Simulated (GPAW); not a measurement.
# The K absorption edge of Ga: what the core hole does

Ga, tetragonal, space group I4/mmm (No. 139), a = 2.808 Å and c = 4.458 Å. The nearest neighbours of the Ga atom in question are 12 Ga at 2.81 to 2.99 Å. GPAW gave the spectrum, with LDA and dipole transitions into the empty bands. The lines are broadened by a Gaussian of 1.82 eV full width that widens to 3.5 eV at 25 eV.

Both curves are for the same site and scaled to the same mean over the first 20 eV, so a change of the whole doesn't show. Each counts energy from its own Fermi level.

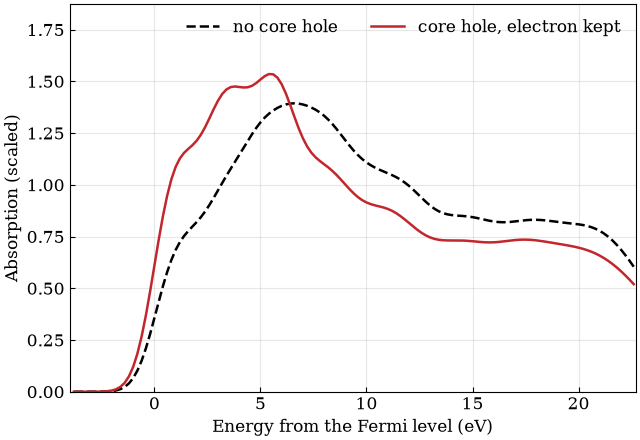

With the hole, the first 6 eV of the scaled curve hold 34 % more weight than without it. Point by point the curves differ by up to 28 % of the greatest height. One expects this: the hole pulls the empty states of its own atom down. Maxima lie at 6.6 eV without the hole and at 5.5 eV with it. A strong maximum moves from 6.6 to 5.5 eV. The cell is small for a core hole: its images are 7.2 Å away. Part of the fall towards the end of the range may be lost weight, since the method's partial waves grow incomplete there. This is not the usual form of Ga, which has the space group Cmce.

Values given without a source come from calculations.

Run times and hardware (GPAW, LDA, Ga, cutoff 430 eV), all on 4 MPI ranks of Arm Neoverse V2, shared host:

| run | atoms | k-mesh | spectrum's k-mesh | empty bands | core hole | wall time |
| --- | --- | --- | --- | --- | --- | --- |
| SCF | 1 | 12×12×12 | – | – | – | 3.3 s |
| core-level spectrum | 1 | 17×17×17 | 13×13×13 | 14 | – | 9.8 s |
| core-level spectrum | 16 | 5×5×5 | 5×5×5 | 170 | XCH | 3 min |
